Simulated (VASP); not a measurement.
# Lattice of LaB6 across functionals and dispersion corrections, part 2 of 3

How close do the usual functionals, with and without dispersion, come to the cell of LaB6? The start is a cell from a database of measured crystal structures.

VASP 6.6.1, plane waves and PAW; the level of theory is named at each step.

Still holding for the runs below: This run has no spin polarisation. Its electron count is odd, so without a moment it is a metal by construction.

So far. Step 2 (Relaxation with PBE): It ends with forces under 0.001 eV/Å and a pressure of -0.02 GPa. The volume lies -0.2 % from that of the database's start, which holds the thermal and zero-point expansion of its experiment. The conventional cell has a = 4.155 Å.

## (3) Relaxation with LDA

This step: LDA; plane waves and PAW (La, B) (VASP 6.6.1).

LDA, the lowest rung, knows the local density alone.

INCAR

```
SYSTEM = LaB6
PREC = Accurate
ENCUT = 520
EDIFF = 1E-06
NELM = 100
ISMEAR = -1
SIGMA = 0.05
LREAL = .FALSE.
ALGO = Normal
GGA = CA
NBANDS = 21
LASPH = .TRUE.
LORBIT = 11
LWAVE = .FALSE.
LCHARG = .FALSE.
KPAR = 2
IBRION = 2
NSW = 60
ISIF = 3
EDIFFG = -0.01
```

POSCAR

```
LaB6
1.0
    4.1570600000      0.0000000000      0.0000000000
    0.0000000000      4.1570600000      0.0000000000
    0.0000000000      0.0000000000      4.1570600000
La B
1 6
Direct
    0.0000000000      0.0000000000      0.0000000000
    0.1985300000      0.5000000000      0.5000000000
    0.5000000000      0.1985300000      0.5000000000
    0.8014700000      0.5000000000      0.5000000000
    0.5000000000      0.8014700000      0.5000000000
    0.5000000000      0.5000000000      0.1985300000
    0.5000000000      0.5000000000      0.8014700000
```

KPOINTS

```
Automatic mesh
0
Gamma
7 7 7
0 0 0
```

The projector-augmented-wave data sets are La and B (PBE family, release 64).

Run with:

```
> mpirun -np 2 vasp_std
```

The program printed:

```text
[banner, memory and clock lines left out]
running    2 mpi-ranks, on    1 nodes
 distrk:  each k-point on    1 cores,    2 groups
 distr:  one band on    1 cores,    1 groups

 POSCAR found type information on POSCAR LaB
 POSCAR found :  2 types and       7 ions
|                                                                             |
|               ----> ADVICE to this user running VASP <----                  |
|                                                                             |
|     You enforced a specific xc type in the INCAR file but a different       |
|     [... a line on the potential file left out ...]
|     I HOPE YOU KNOW WHAT YOU ARE DOING!                                     |
|                                                                             |

 LDA part: xc-table for (Slater(with rela. corr.)+CA(PZ))
 , standard interpolation
 POSCAR, INCAR and KPOINTS ok, starting setup
 FFT: planning ... GRIDC
 FFT: planning ... GRID_SOFT
 FFT: planning ... GRID
 WAVECAR not read
 entering main loop
       N       E                     dE             d eps       ncg     rms          rms(c)
DAV:   1     0.218707283753E+03    0.21871E+03   -0.11164E+04   864   0.177E+03
DAV:   2    -0.144558527424E+02   -0.23316E+03   -0.20706E+03  1000   0.298E+02
DAV:   3    -0.566346228541E+02   -0.42179E+02   -0.38845E+02  1254   0.153E+02
DAV:   4    -0.580524005980E+02   -0.14178E+01   -0.14090E+01  1478   0.282E+01
DAV:   5    -0.581180543688E+02   -0.65654E-01   -0.65485E-01  1290   0.458E+00    0.886E+00
DAV:   6    -0.539319223299E+02    0.41861E+01   -0.10693E+01  1311   0.179E+01    0.437E+00
DAV:   7    -0.536456503278E+02    0.28627E+00   -0.43187E+00  1448   0.103E+01    0.185E+00
DAV:   8    -0.537539033575E+02   -0.10825E+00   -0.21466E+00  1443   0.135E+01    0.142E+00
DAV:   9    -0.536208295798E+02    0.13307E+00   -0.33250E-01  1435   0.450E+00    0.690E-01
DAV:  10    -0.536000331875E+02    0.20796E-01   -0.21010E-01  1499   0.354E+00    0.141E-01
DAV:  11    -0.536006370524E+02   -0.60386E-03   -0.94596E-03  1376   0.717E-01    0.114E-01
DAV:  12    -0.536005676651E+02    0.69387E-04   -0.58839E-04  1542   0.163E-01    0.816E-02
DAV:  13    -0.536002273742E+02    0.34029E-03   -0.25497E-03  1443   0.430E-01    0.144E-02
DAV:  14    -0.536002291202E+02   -0.17460E-05   -0.14476E-04  1395   0.118E-01    0.468E-03
DAV:  15    -0.536002285560E+02    0.56421E-06   -0.99441E-06  1379   0.331E-02
   1 F= -.53600229E+02 E0= -.53592604E+02  d E =-.536002E+02
 curvature:   0.00 expect dE= 0.000E+00 dE for cont linesearch  0.000E+00
 trial: gam= 0.00000 g(F)=  0.586E-01 g(S)=  0.207E+00 ort = 0.000E+00 (trialstep = 0.100E+01)
 search vector abs. value=  0.266E+00
 bond charge predicted
       N       E                     dE             d eps       ncg     rms          rms(c)
DAV:   1    -0.539089607464E+02   -0.30873E+00   -0.15447E+01  1206   0.357E+01    0.298E+00
DAV:   2    -0.536320252462E+02    0.27694E+00   -0.86192E-01  1365   0.109E+01    0.136E+00
DAV:   3    -0.535731170906E+02    0.58908E-01   -0.38752E-01  1353   0.615E+00    0.371E-01
DAV:   4    -0.535693446402E+02    0.37725E-02   -0.89048E-02  1463   0.327E+00    0.209E-01
DAV:   5    -0.535692867048E+02    0.57935E-04   -0.14444E-02  1524   0.120E+00    0.169E-01
DAV:   6    -0.535695503528E+02   -0.26365E-03   -0.10238E-03  1229   0.160E-01    0.163E-01
DAV:   7    -0.535693710911E+02    0.17926E-03   -0.87141E-04  1433   0.332E-01    0.513E-02
DAV:   8    -0.535692055976E+02    0.16549E-03   -0.12757E-03  1387   0.343E-01    0.156E-02
DAV:   9    -0.535692057087E+02   -0.11113E-06   -0.51574E-05  1436   0.566E-02    0.133E-02
DAV:  10    -0.535692051312E+02    0.57757E-06   -0.16730E-06  1161   0.909E-03
   2 F= -.53569205E+02 E0= -.53560810E+02  d E =0.310234E-01
[...]
3 F= -.53662803E+02 E0= -.53654756E+02  d E =-.625740E-01
[...]
4 F= -.53663029E+02 E0= -.53655585E+02  d E =-.226822E-03
[...]
5 F= -.53668820E+02 E0= -.53661076E+02  d E =-.601729E-02
[...]
6 F= -.53668820E+02 E0= -.53661070E+02  d E =-.601754E-02
[...]
7 F= -.53668825E+02 E0= -.53661059E+02  d E =-.448812E-05
 trial-energy change:   -0.000004  1 .order   -0.000007   -0.000111    0.000098
 step:   0.4271(harm=  0.4271)  dis= 0.00020  next Energy=   -53.668850 (dE=-0.294E-04)
 bond charge predicted
       N       E                     dE             d eps       ncg     rms          rms(c)
DAV:   1    -0.536688793882E+02   -0.54768E-04   -0.12031E-03  1223   0.309E-01    0.289E-02
DAV:   2    -0.536688526955E+02    0.26693E-04   -0.11445E-04  1403   0.131E-01    0.103E-02
DAV:   3    -0.536688492539E+02    0.34415E-05   -0.10635E-05  1361   0.293E-02    0.286E-03
DAV:   4    -0.536688488873E+02    0.36661E-06   -0.21924E-06  1069   0.110E-02
   8 F= -.53668849E+02 E0= -.53661090E+02  d E =-.287569E-04
 curvature:  -0.23 expect dE=-0.532E-06 dE for cont linesearch -0.870E-07
 trial: gam= 0.00000 g(F)=  0.229E-05 g(S)=  0.500E-09 ort =-0.749E-05 (trialstep = 0.728E+00)
 search vector abs. value=  0.229E-05
 reached required accuracy - stopping structural energy minimisation
```

Elapsed: 50 s, on 2 MPI ranks of Intel Xeon 6975P-C (Granite Rapids), shared host; peak memory 0.34 GiB.

From OUTCAR (step 3):

```text
The static configuration has the point symmetry O_h .

 Found     20 irreducible k-points:

   NELECT =      29.0000    total number of electrons

 E-fermi :   8.6752

 k-point     1 :       0.0000    0.0000    0.0000
  band No.  band energies     occupation
    ...
     10       1.7608      2.00000
     11       1.7608      2.00000
     12       6.7698      2.00000
     13       6.7698      2.00000
     14       6.7698      2.00000
     15       8.8788      0.03348
     16       8.8788      0.03348
     17       8.8788      0.03348
     18      10.2432      0.00000
     19      10.2432      0.00000
    ...

 k-point     2 :       0.1429    0.0000    0.0000
  band No.  band energies     occupation
    ...
     11       2.8145      2.00000
     12       6.2483      2.00000
     13       6.2483      2.00000
     14       6.8361      2.00000
     15       8.0182      2.00000
     16       9.4814      0.00000
     17       9.4814      0.00000
     18      10.2994      0.00000
     19      10.6585      0.00000
     20      10.6688      0.00000
    ...

  Total       -0.0001555     -0.0001555     -0.0001555      0.0000000      0.0000000      0.0000000
  in kB       -0.0036042     -0.0036042     -0.0036042      0.0000000      0.0000000      0.0000000
  external PRESSURE =      -0.0036042 kB  Pullay stress =       0.0000000 kB

  energy-cutoff  :      520.00
  volume of cell :       69.13
      direct lattice vectors                 reciprocal lattice vectors
     4.104164088  0.000000000  0.000000000     0.243654975 -0.000000000  0.000000000
     0.000000000  4.104164088  0.000000000    -0.000000000  0.243654975  0.000000000
    -0.000000000 -0.000000000  4.104164088    -0.000000000 -0.000000000  0.243654975

 POSITION                                       TOTAL-FORCE (eV/Angst)
 -----------------------------------------------------------------------------------
      0.00000      0.00000      0.00000         0.000000      0.000000      0.000000
      0.81989      2.05208      2.05208        -0.002814     -0.000000     -0.000000
      2.05208      0.81989      2.05208         0.000000     -0.002814     -0.000000
      3.28428      2.05208      2.05208         0.002814      0.000000      0.000000
      2.05208      3.28428      2.05208         0.000000      0.002814      0.000000
      2.05208      2.05208      0.81989         0.000000      0.000000     -0.002814
      2.05208      2.05208      3.28428         0.000000     -0.000000      0.002814
 -----------------------------------------------------------------------------------
    total drift:                                0.000000     -0.000000     -0.000000

  FREE ENERGIE OF THE ION-ELECTRON SYSTEM (eV)
  ---------------------------------------------------
  free  energy   TOTEN  =       -53.6688488873 eV

  energy  without entropy=      -53.6533316916  energy(sigma->0) =      -53.66109029

 total charge
# of ion       s       p       d       f       tot
--------------------------------------------------
    1        2.018   5.632   0.665   0.242   8.557
    2        0.693   1.401   0.000   0.000   2.094
    3        0.693   1.401   0.000   0.000   2.094
    4        0.693   1.401   0.000   0.000   2.094
    5        0.693   1.401   0.000   0.000   2.094
    6        0.693   1.401   0.000   0.000   2.094
    7        0.693   1.401   0.000   0.000   2.094
--------------------------------------------------
tot          6.177  14.039   0.665   0.242  21.123

[... 8 parts as in an earlier step ...]

[... 5 further parts left out ...]
```

CONTCAR:

```
LaB6
   1.00000000000000
     4.1041640877342980    0.0000000000000000    0.0000000000000000
     0.0000000000000000    4.1041640877342980    0.0000000000000000
    -0.0000000000000000   -0.0000000000000000    4.1041640877342980
  La              B
     1     6
Direct
     0.0000000000000000    0.0000000000000000    0.0000000000000000
     0.1997695004744642    0.5000000000000000    0.5000000000000000
     0.5000000000000000    0.1997695004744642    0.5000000000000000
     0.8002304995255358    0.5000000000000000    0.5000000000000000
     0.5000000000000000    0.8002304995255358    0.5000000000000000
     0.5000000000000000    0.5000000000000000    0.1997695004744642
     0.5000000000000000    0.5000000000000000    0.8002304995255358
```

The PAW data sets were made with PBE, though LDA sets exist; this is a small mismatch.

Relaxation path:

```
step  energy less that of the first step (eV)  largest force (eV/Å)  pressure (GPa)  volume (Å³)
   1                                   0.0000                0.4500           -7.06        71.84
   2                                   0.0310                1.2704            6.72        67.24
   3                                  -0.0626                0.2572           -1.21        69.70
   4                                  -0.0628                0.3034            1.06        68.67
   5                                  -0.0686                0.0188           -0.12        69.17
   6                                  -0.0686                0.0132           -0.15        69.18
   7                                  -0.0686                0.0162            0.11        69.09
   8                                  -0.0686                0.0028            0.00        69.13
```

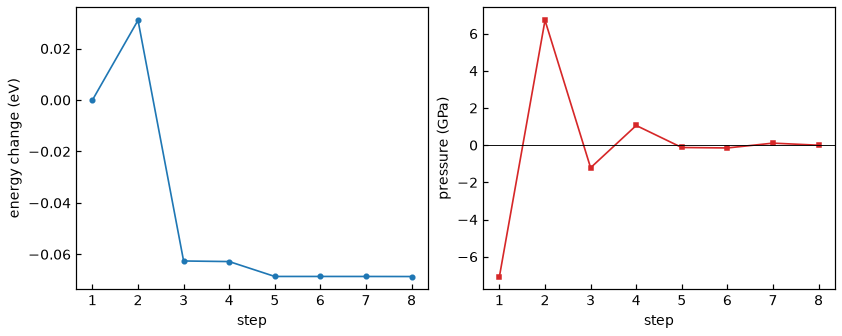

Energy and pressure along the relaxation.

```csv
"conventional cell, symmetrised",before,after,change
a (Å),4.157,4.104,-1.3 %
b (Å),4.157,4.104,-1.3 %
c (Å),4.157,4.104,-1.3 %
volume (Å³/atom),10.26,9.88,-3.8 %
```

The relaxed structure:

```
La B
1.0
     4.10416    0.00000    0.00000
     0.00000    4.10416    0.00000
     0.00000    0.00000    4.10416
La B
1 6
Direct
  0.00000 0.00000 0.00000
  0.19977 0.50000 0.50000
  0.50000 0.19977 0.50000
  0.80023 0.50000 0.50000
  0.50000 0.80023 0.50000
  0.50000 0.50000 0.19977
  0.50000 0.50000 0.80023
```

This step gave:

- free energy (TOTEN): -53.6688 eV
- energy at zero smearing: -53.6611 eV
- Fermi energy: 8.675 eV
- pressure: -3.60e-4 GPa
- SCF cycles over all ionic steps: 66

It ends at 9.876 Å³/atom, -3.8 % from the start, with 0.00 GPa left. The conventional cell has a = 4.104 Å.

## (4) Relaxation with r2SCAN

This step: r2SCAN; plane waves and PAW (La, B) (VASP 6.6.1).

r2SCAN adds the kinetic-energy density, costs more than a GGA and is run with LASPH.

Edit INCAR of step 3 so:

```diff
@@ -9,5 +9,5 @@
 ALGO = Normal
-GGA = CA
+METAGGA = R2SCAN
+LASPH = .TRUE.
 NBANDS = 21
-LASPH = .TRUE.
 LORBIT = 11
```

POSCAR is that of step 3.

KPOINTS is that of step 3.

Run with:

```
> mpirun -np 2 vasp_std
```

The program printed:

```text
[banner, memory and clock lines left out]
running    2 mpi-ranks, on    1 nodes
[...]
[... a notice as in an earlier step ...]

 LDA part: xc-table for (None), standard interpolation
 POSCAR, INCAR and KPOINTS ok, starting setup
[...]
entering main loop
       N       E                     dE             d eps       ncg     rms          rms(c)
DAV:   1     0.197469806673E+03    0.19747E+03   -0.11584E+04   880   0.182E+03
DAV:   2    -0.448646307114E+02   -0.24233E+03   -0.21783E+03  1040   0.311E+02
DAV:   3    -0.862127277768E+02   -0.41348E+02   -0.38047E+02  1261   0.154E+02
DAV:   4    -0.876582345030E+02   -0.14455E+01   -0.14401E+01  1566   0.294E+01
[...]
DAV:  14    -0.781939364263E+02   -0.63610E-05   -0.10228E-04  1408   0.782E-02    0.830E-03
DAV:  15    -0.781939329118E+02    0.35145E-05   -0.16354E-05  1553   0.325E-02    0.313E-03
DAV:  16    -0.781939331937E+02   -0.28194E-06   -0.13247E-06  1110   0.101E-02
   1 F= -.78193933E+02 E0= -.78186644E+02  d E =-.781939E+02
[...]
DAV:   8    -0.781707850025E+02   -0.16148E-05   -0.91855E-07   697   0.854E-03    0.911E-04
DAV:   9    -0.781707849534E+02    0.49111E-07   -0.21942E-07   615   0.800E-03
   2 F= -.78170785E+02 E0= -.78162550E+02  d E =0.231482E-01
 trial-energy change:    0.023148  1 .order    0.023531   -0.042124    0.089186
 step:   0.3246(harm=  0.3208)  dis= 0.00577  next Energy=   -78.200784 (dE=-0.685E-02)
[...]
N       E                     dE             d eps       ncg     rms          rms(c)
DAV:   1    -0.782025198663E+02   -0.31735E-01   -0.13901E+00   998   0.701E+00    0.446E-01
DAV:   2    -0.782030442594E+02   -0.52439E-03   -0.65657E-02  1372   0.225E+00    0.251E-01
DAV:   3    -0.782009566252E+02    0.20876E-02   -0.16688E-02  1363   0.839E-01    0.560E-02
DAV:   4    -0.782008098721E+02    0.14675E-03   -0.28394E-03  1449   0.442E-01    0.488E-02
DAV:   5    -0.782007728000E+02    0.37072E-04   -0.26952E-04  1371   0.122E-01    0.717E-03
DAV:   6    -0.782007719300E+02    0.87008E-06   -0.21002E-05  1388   0.317E-02    0.438E-03
DAV:   7    -0.782007709405E+02    0.98948E-06   -0.34574E-06  1300   0.137E-02
   3 F= -.78200771E+02 E0= -.78193147E+02  d E =-.683775E-02
[...]
reached required accuracy - stopping structural energy minimisation
```

Wall time 88 s (2 MPI ranks); peak memory 0.39 GiB; 2.7 min of CPU time.

Parts of OUTCAR (step 4):

```text
  Total       -0.0508614     -0.0508614     -0.0508614      0.0000000     -0.0000000      0.0000000
  in kB       -1.1371331     -1.1371331     -1.1371331      0.0000000     -0.0000000      0.0000000
  external PRESSURE =      -1.1371331 kB  Pullay stress =       0.0000000 kB

 POSITION                                       TOTAL-FORCE (eV/Angst)
 -----------------------------------------------------------------------------------
     -0.00000      0.00000      0.00000        -0.000000      0.000000      0.000000
      0.83036      2.07682      2.07682        -0.002813     -0.000000      0.000000
      2.07682      0.83036      2.07682        -0.000000     -0.002813      0.000000
      3.32328      2.07682      2.07682         0.002813      0.000000     -0.000000
      2.07682      3.32328      2.07682         0.000000      0.002813     -0.000000
      2.07682      2.07682      0.83036        -0.000000     -0.000000     -0.002813
      2.07682      2.07682      3.32328        -0.000000      0.000000      0.002813
 -----------------------------------------------------------------------------------
    total drift:                               -0.000000     -0.000000     -0.000000

  FREE ENERGIE OF THE ION-ELECTRON SYSTEM (eV)
  ---------------------------------------------------
  free  energy   TOTEN  =       -78.2007709405 eV

  energy  without entropy=      -78.1855238632  energy(sigma->0) =      -78.19314740

[... 2 parts as in an earlier step ...]

[... 2 further parts left out ...]
[key lines of the parts left out:]
E-fermi :   8.8196
```

The PAW data sets were made with PBE, which is usual practice but a small mismatch for other functionals.

The steps of the relaxation:

| step | energy less that of the first step (eV) | largest force (eV/Å) | pressure (GPa) | volume (Å³) |
| --- | --- | --- | --- | --- |
| 1 | 0.0000 | 0.3686 | -0.82 | 71.84 |
| 2 | 0.0231 | 0.7857 | 1.58 | 71.29 |
| 3 | -0.0068 | 0.0028 | -0.11 | 71.66 |

```csv
"conventional cell, symmetrised",before,after,change
a (Å),4.157,4.154,-0.1 %
b (Å),4.157,4.154,-0.1 %
c (Å),4.157,4.154,-0.1 %
volume (Å³/atom),10.26,10.24,-0.2 %
```

Final coordinates:

```cif
data_structure
_symmetry_space_group_name_H-M 'P 1'
_symmetry_Int_Tables_number 1
_cell_length_a 4.1536
_cell_length_b 4.1536
_cell_length_c 4.1536
_cell_angle_alpha 90.000
_cell_angle_beta 90.000
_cell_angle_gamma 90.000
_cell_volume 71.66
loop_
_atom_site_label
_atom_site_type_symbol
_atom_site_fract_x
_atom_site_fract_y
_atom_site_fract_z
_atom_site_occupancy
La1 La 0.00000 0.00000 0.00000 1
B2 B 0.19991 0.50000 0.50000 1
B3 B 0.50000 0.19991 0.50000 1
B4 B 0.80009 0.50000 0.50000 1
B5 B 0.50000 0.80009 0.50000 1
B6 B 0.50000 0.50000 0.19991 1
B7 B 0.50000 0.50000 0.80009 1
```

It ends at 10.24 Å³/atom, -0.2 % from the start, with -0.11 GPa left. The conventional cell has a = 4.154 Å.

(Continued in part 3 of 3.)

[Lines on the potential files, build, host, timing and source positions are cut from VASP's logs without a mark.]

[Logs are printed without paths, hosts, clocks, repeated set-up lines and the standing remarks that a program may print on its own settings, such as how far it seeks lower states.]

[Hosts, paths, dates, database ids (printed as entryN), source tags and the programs' standing remarks are cut or masked in the printed files.]

[A measured line is paired with the nearest computed mode of its activity, which favours agreement.]

[In band tables of VASP the shares of atoms and orbitals are scaled to a sum of 1 inside the atoms' spheres.]
